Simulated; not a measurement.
# Neighbours in SrRu₂As₂, shell by shell

SrRu₂As₂, tetragonal, space group I4/mmm (No. 139), with a = 4.170 Å and c = 11.409 Å. The picture shows the structure after relaxing cell and atoms with r²SCAN.

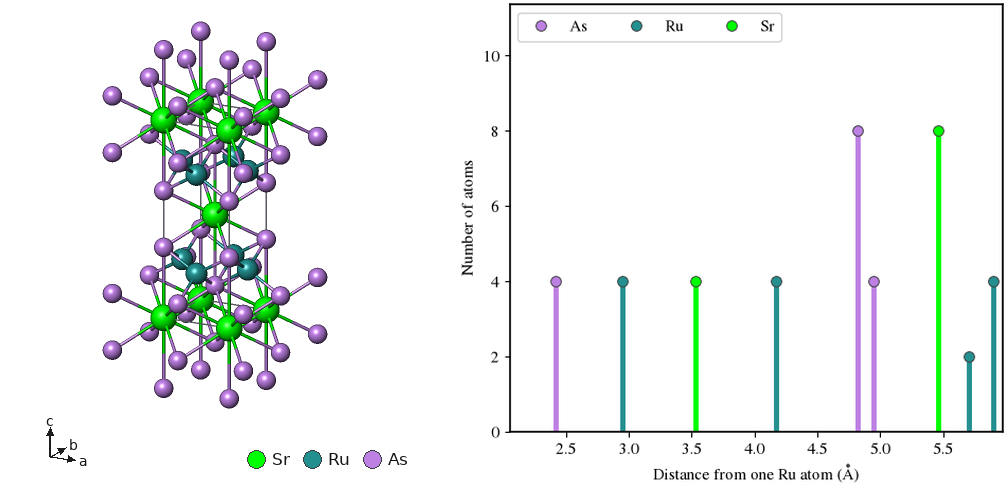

Counting outward from one Ru, the atoms come in shells: 4 As at 2.41 Å, 4 Ru at 2.95 Å, 4 Sr at 3.53 Å and 4 Ru at 4.17 Å. A pair distribution function has its peaks at these distances, each broadened by the atoms' motion. The nearest other Ru atoms lie 2.95 Å away, 1.22 times as far as the first shell.

```
distance (Å)  element  atoms
       2.414       As      4
       2.949       Ru      4
       3.533       Sr      4
       4.170       Ru      4
       4.819       As      8
       4.948       As      4
       5.466       Sr      8
       5.705       Ru      2
       5.897       Ru      4
```

Measured cost: 22 s on 8 threads of Arm Neoverse V2, shared host (cell relaxation, r2SCAN, SrAs2Ru2, 5 atoms, k-mesh 8×8×8, cutoff 500 eV).
